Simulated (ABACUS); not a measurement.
# Band-structure run of RbAu (part 1 of 2)

RbAu (2 atoms in the cell), computed with Kohn-Sham DFT of a periodic cell, LDA, PseudoDojo NC SR 0.4.1 LDA stringent, no spin polarisation (ABACUS 3.10.1).

The structure derives from an entry of the Crystallography Open Database. It belongs to a series of runs on one base structure; here: bands on the converged density.

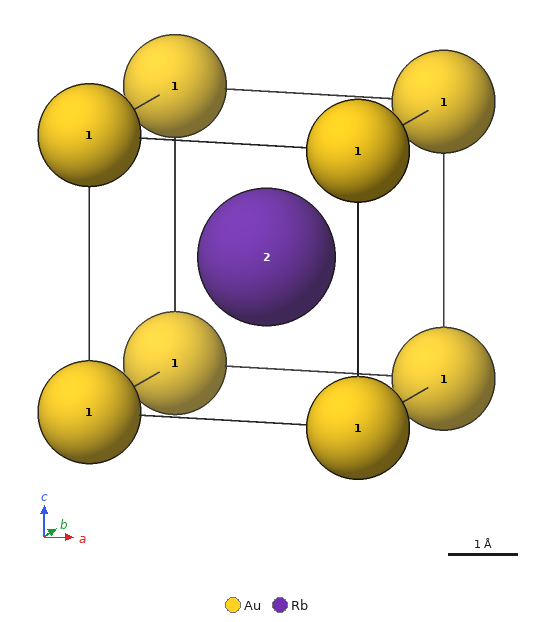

The structure as given in the input (spheres-only view of the cell of the calculation, seen slightly off an axis; atoms are numbered from 1 in the order of the input). An atom can appear more than once, as a periodic image.

## The input
```
INPUT_PARAMETERS
suffix              RbAu
calculation         nscf
basis_type          pw
pseudo_dir          ./
symmetry            -1
dft_functional      pz
ecutwfc             76.0
pseudo_rcut         7
nspin               1
nbands              24
ks_solver           dav
smearing_method     fd
smearing_sigma      0.00367493
scf_thr             1e-08
scf_nmax            100
mixing_type         broyden
mixing_beta         0.7
init_chg            file
pw_diag_thr         1e-07
out_band            1
kpar                4
```

## File STRU
```
ATOMIC_SPECIES
Au 196.9666 Au.upf
Rb 85.4678 Rb.upf

LATTICE_CONSTANT
1.8897261246

LATTICE_VECTORS
4.0980000000 0.0000000000 0.0000000000
0.0000000000 4.0980000000 0.0000000000
0.0000000000 0.0000000000 4.0980000000

ATOMIC_POSITIONS
Direct

Au
0.0
1
0.0000000000 0.0000000000 0.0000000000 1 1 1

Rb
0.0
1
0.5000000000 0.5000000000 0.5000000000 1 1 1
```

## File KPT
```
K_POINTS
8
Line
0.00000000 0.00000000 0.00000000 10 // G
0.00000000 0.50000000 0.00000000 10 // X
0.50000000 0.50000000 0.00000000 10 // M
0.00000000 0.00000000 0.00000000 10 // G
0.50000000 0.50000000 0.50000000 10 // R
0.00000000 0.50000000 0.00000000 1 // X
0.50000000 0.50000000 0.00000000 10 // M
0.50000000 0.50000000 0.50000000 1 // R
```

Launched with:
```bash
OMP_NUM_THREADS=1 mpirun -np 4 abacus > log
```

## Output
```
ABACUS v3.10.1

               Atomic-orbital Based Ab-initio Computation at UStc

 ------------------------------------------------------------------------------------

 READING GENERAL INFORMATION
                           global_out_dir = OUT.RbAu/
                           global_in_card = INPUT
                               pseudo_dir = ./
                              orbital_dir =
                                    DSIZE = 4
                                    GSIZE = 1

 READING UNITCELL INFORMATION
                                    ntype = 2
                  lattice constant (Bohr) = 1.88973
              lattice constant (Angstrom) = 1

 READING ATOM TYPE 1
                               atom label = Au
                      L=0, number of zeta = 1
                      L=1, number of zeta = 1
                      L=2, number of zeta = 1
             number of atom for this type = 1

 READING ATOM TYPE 2
                               atom label = Rb
                      L=0, number of zeta = 1
                      L=1, number of zeta = 1
                      L=2, number of zeta = 1
             number of atom for this type = 1

                        TOTAL ATOM NUMBER = 2
DIRECT COORDINATES
    atom                   x                   y                   z     mag                  vx                  vy                  vz
taud_Au1            0.0000000000        0.0000000000        0.0000000000  0.0000        0.0000000000        0.0000000000        0.0000000000
taud_Rb1            0.5000000000        0.5000000000        0.5000000000  0.0000        0.0000000000        0.0000000000        0.0000000000

                          Volume (Bohr^3) = 464.422
                             Volume (A^3) = 68.8201

 Lattice vectors: (Cartesian coordinate: in unit of a_0)
               +4.098                  +0                  +0
                   +0              +4.098                  +0
                   +0                  +0              +4.098
 Reciprocal vectors: (Cartesian coordinate: in unit of 2 pi/a_0)
            +0.244021                  -0                  +0
                   -0           +0.244021                  -0
                   +0                  -0           +0.244021
 The esolver type has been set to : ksdft_pw

                PAO radial cut off (Bohr) = 7

 Read in pseudopotential file is Au.upf
                     pseudopotential type = NC
          exchange-correlation functional = SLAPWNOGXNOGC
                 nonlocal core correction = 1
                        valence electrons = 19
                                     lmax = 3
                           number of zeta = 4
                     number of projectors = 7
                           L of projector = 0
                           L of projector = 0
                           L of projector = 1
                           L of projector = 1
                           L of projector = 2
                           L of projector = 2
                           L of projector = 3
 XC functional updated to : pz
          exchange-correlation functional = PZ
                PAO radial cut off (Bohr) = 7

 Read in pseudopotential file is Rb.upf
                     pseudopotential type = NC
          exchange-correlation functional = SLAPWNOGXNOGC
                 nonlocal core correction = 1
                        valence electrons = 9
                                     lmax = 2
                           number of zeta = 3
                     number of projectors = 6
                           L of projector = 0
                           L of projector = 0
                           L of projector = 1
                           L of projector = 1
                           L of projector = 2
                           L of projector = 2
 XC functional updated to : pz
          exchange-correlation functional = PZ
     initial pseudo atomic orbital number = 15

 SETUP THE ELECTRONS NUMBER
            electron number of element Au = 19
      total electron number of element Au = 19
            electron number of element Rb = 9
      total electron number of element Rb = 9
            AUTOSET number of electrons:  = 28
                           occupied bands = 14
                                   NBANDS = 24
                                   NLOCAL = 18

%%%%%%%%%%%%%%%%%%%%%%%%%%%%%%%%%%%%%%%%%%%%%%%%%%%%%%%%%%%%%%%%%%%%%%%%%%%%%%%%%%%%%%%%%%%%%%%%%%%%%%%%%%
 Warning: the number of valence electrons in pseudopotential > 11 for Au: [Xe] 4f14 5d10 6s1
 Warning: the number of valence electrons in pseudopotential > 1 for Rb: [Kr] 5s1
 Pseudopotentials with additional electrons can yield (more) accurate outcomes, but may be less efficient.
 If you're confident that your chosen pseudopotential is appropriate, you can safely ignore this warning.
%%%%%%%%%%%%%%%%%%%%%%%%%%%%%%%%%%%%%%%%%%%%%%%%%%%%%%%%%%%%%%%%%%%%%%%%%%%%%%%%%%%%%%%%%%%%%%%%%%%%%%%%%%

 SETUP THE PLANE WAVE BASIS
 energy cutoff for charge/potential (unit:Ry) = 304
            fft grid for charge/potential = [ 45, 45, 45 ]
                        fft grid division = [ 1, 1, 1 ]
        big fft grid for charge/potential = [ 45, 45, 45 ]
                                     nbxx = 91125
                                     nrxx = 91125

 SETUP PLANE WAVES FOR CHARGE/POTENTIAL
                    number of plane waves = 41755
                         number of sticks = 1457

 PARALLEL PW FOR CHARGE/POTENTIAL
     PROC   COLUMNS(POT)             PW
        1           1457          41755
 --------------- sum -------------------
        1           1457          41755
                            number of |g| = 387
                                  max |g| = 27.4509
                                  min |g| = 0

----------- Double Check Mixing Parameters Begin ------------
mixing_type: broyden
mixing_beta: 0.7
mixing_gg0: 1
mixing_gg0_min: 0.1
mixing_ndim: 8
----------- Double Check Mixing Parameters End ------------

 SETUP K-POINTS
                                    nspin = 1
                                   nkstot = 62
K-POINTS DIRECT COORDINATES
 KPOINTS    DIRECT_X    DIRECT_Y    DIRECT_Z  WEIGHT
       1  0.00000000  0.00000000  0.00000000  1.0000
       2  0.00000000  0.05000000  0.00000000  1.0000
       3  0.00000000  0.10000000  0.00000000  1.0000
       4  0.00000000  0.15000000  0.00000000  1.0000
       5  0.00000000  0.20000000  0.00000000  1.0000
       6  0.00000000  0.25000000  0.00000000  1.0000
       7  0.00000000  0.30000000  0.00000000  1.0000
       8  0.00000000  0.35000000  0.00000000  1.0000
       9  0.00000000  0.40000000  0.00000000  1.0000
      10  0.00000000  0.45000000  0.00000000  1.0000
      11  0.00000000  0.50000000  0.00000000  1.0000
      12  0.05000000  0.50000000  0.00000000  1.0000
      13  0.10000000  0.50000000  0.00000000  1.0000
      14  0.15000000  0.50000000  0.00000000  1.0000
      15  0.20000000  0.50000000  0.00000000  1.0000
      16  0.25000000  0.50000000  0.00000000  1.0000
      17  0.30000000  0.50000000  0.00000000  1.0000
      18  0.35000000  0.50000000  0.00000000  1.0000
      19  0.40000000  0.50000000  0.00000000  1.0000
      20  0.45000000  0.50000000  0.00000000  1.0000
      21  0.50000000  0.50000000  0.00000000  1.0000
      22  0.45000000  0.45000000  0.00000000  1.0000
      23  0.40000000  0.40000000  0.00000000  1.0000
      24  0.35000000  0.35000000  0.00000000  1.0000
      25  0.30000000  0.30000000  0.00000000  1.0000
      26  0.25000000  0.25000000  0.00000000  1.0000
      27  0.20000000  0.20000000  0.00000000  1.0000
      28  0.15000000  0.15000000  0.00000000  1.0000
      29  0.10000000  0.10000000  0.00000000  1.0000
      30  0.05000000  0.05000000  0.00000000  1.0000
[... 32 further k points ...]

           k-point number in this process = 16
       minimum distributed K point number = 15

[... K-POINTS CARTESIAN COORDINATES: 16 rows ...]

[... K-POINTS DIRECT COORDINATES: 16 rows ...]

 SETUP PLANE WAVES FOR WAVE FUNCTIONS
     energy cutoff for wavefunc (unit:Ry) = 76
              fft grid for wave functions = [ 45, 45, 45 ]
                    number of plane waves = 6031
                         number of sticks = 401

 PARALLEL PW FOR WAVE FUNCTIONS
     PROC   COLUMNS(POT)             PW
        1            401           6031
 --------------- sum -------------------
        1            401           6031

 SETUP NONLOCAL PSEUDOPOTENTIALS IN PLANE WAVE BASIS
 Au non-local projectors:
 projector 1 L=0
 projector 2 L=0
 projector 3 L=1
 projector 4 L=1
 projector 5 L=2
 projector 6 L=2
 projector 7 L=3
 Rb non-local projectors:
 projector 1 L=0
 projector 2 L=0
 projector 3 L=1
 projector 4 L=1
 projector 5 L=2
 projector 6 L=2
      TOTAL NUMBER OF NONLOCAL PROJECTORS = 43

 Init Non-Local PseudoPotential table :
 Init Non-Local-Pseudopotential done.

                                     npwx = 5230

 Make real space PAO into reciprocal space.
       max mesh points in Pseudopotential = 701
     dq(describe PAO in reciprocal space) = 0.01
                                    max q = 1050

 number of pseudo atomic orbitals for Au is 4
WARNING: norm of atomic wavefunction # 3 of atomic type Au is 0.999941, renormalized
WARNING: norm of atomic wavefunction # 4 of atomic type Au is 0.998225, renormalized

 number of pseudo atomic orbitals for Rb is 3
WARNING: norm of atomic wavefunction # 2 of atomic type Rb is 0.999992, renormalized
WARNING: norm of atomic wavefunction # 3 of atomic type Rb is 0.917726, renormalized

 -------------------------------------------
 NONSELF-CONSISTENT
 -------------------------------------------
                                 init_chg = file
 try to read charge from file
 Read in the charge density: OUT.RbAu//RbAu-CHARGE-DENSITY.restart
```

A run of the ABACUS calculation behind this (2 atoms in its input, one SCF iteration) took 6.5 s of wall time on 4 MPI ranks of Intel Xeon 6975P-C (Granite Rapids). The host was shared with other jobs, which can slow a run.
